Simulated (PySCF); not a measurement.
**SiS: bond curves at several levels of theory**

One job finds the state of SiS, follows it along the bond with each method and fits the curves.

The runs use PySCF 2.14.0; Si def2-TZVPPD, S def2-TZVPPD, no relativity.

## (1) The job

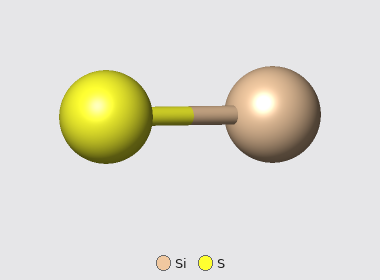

The two atoms at the starting distance (silicon light orange, sulfur yellow).

Settings of the job:

```json
{
  "atoms": "Si, S",
  "charge": "0",
  "basis": "Si def2-TZVPPD, S def2-TZVPPD",
  "Hamiltonian": "no relativity",
  "basis functions": "99",
  "electrons treated": "30",
  "masses in u": "27.9769, 31.9721",
  "levels": "PBE0, PBE, r²SCAN, PBEsol, M06-2X, BP86, M06-L, revPBE, ωB97X-V, HF, MP2, SCS-MP2, CCSD, CCSD(T)",
  "grid": "80 radial by 434 angular points",
  "occupations": "held fixed by the projection of orbital angular momentum",
  "dissociation limit": "Si + S, each in its ground configuration",
  "starting distance in angstrom": "2.100",
  "values of 2S to try": "0, 2, 4"
}
```

Command:

```bash
OMP_NUM_THREADS=2 python dia.py task.json out
```

After this run come: PBE0 along the bond; Other states along the same grid; PBE; r²SCAN (meta-GGA); PBEsol; M06-2X; BP86 (GGA); M06-L; revPBE (GGA); ωB97X-V (range-separated hybrid); RHF (mean field); Correlated methods on the Hartree–Fock reference.

Q: Predict the outcome of this session. Wanted: for each run, Re; ωe; De; μ.

The runs gave:

Lowest PBE0 solution found, without spin–orbit coupling: ¹Σ⁺ (singlet), closed shell. State 2 has its PBE0 minimum 2.91 eV higher. State 3 has its PBE0 minimum 5.42 eV higher. The other levels ran on the lowest alone.

| level | Re (Å) | ωe (cm⁻¹) | De (eV) | μ (D) |
| --- | --- | --- | --- | --- |
| RHF | 1.911 | 817 | 3.92 | -2.16 |
| RHF-MP2 | 1.941 | 752 | 6.30 | n/a |
| RHF-SCS-MP2 | 1.940 | 755 | 6.19 | n/a |
| RHF-CCSD | 1.933 | 771 | 5.76 | n/a |
| RHF-CCSD(T) | 1.945 | 742 | 6.05 | n/a |
| PBE | 1.951 | 725 | 6.49 | -1.61 |
| PBEsol | 1.945 | 733 | 6.82 | -1.56 |
| revPBE | 1.956 | 720 | 6.23 | -1.61 |
| BP86 | 1.952 | 721 | 6.49 | -1.62 |
| r²SCAN | 1.937 | 752 | 6.31 | -1.58 |
| M06-L | 1.934 | 764 | 6.59 | -1.65 |
| PBE0 | 1.930 | 766 | 6.20 | -1.73 |
| M06-2X | 1.924 | 778 | 6.41 | -1.92 |
| ωB97X-V | 1.917 | 796 | 6.33 | -1.86 |
| measured | 1.929321 | 749.64 | n/a | n/a |

De is counted to Si + S in their ground configurations. A positive dipole means Si(−)S(+).

Measured values: Huber and Herzberg, Constants of Diatomic Molecules, 1979.

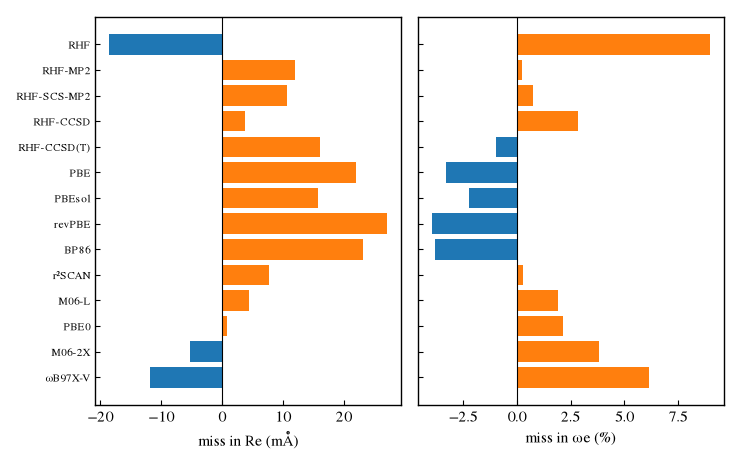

How far each level lies from the measured constants.

In words: Against the measured constants, the bond length is nearest at PBE0 (+1 mÅ) and farthest at revPBE (+27 mÅ); the wavenumber is nearest at RHF-MP2 and r²SCAN (+0.3 %) and farthest at RHF (+9.0 %). Hartree–Fock falls on the short and stiff side, its usual fault. PBE gives a bond that is too long and too soft, as GGAs tend to. Among the levels with a De in the table, it runs from 3.92 eV (RHF) to 6.82 eV (PBEsol).

Correlated steps freeze 10 core orbitals. T1 is 0.022 near the minimum (highest on the curve 0.044), which may point to more than one leading configuration.

**Sources of the measured values.**

From Huber and Herzberg, Constants of Diatomic Molecules, 1979, for the gas: bond length Re 1.92932 Å; harmonic wavenumber ωe 749.64 cm⁻¹.
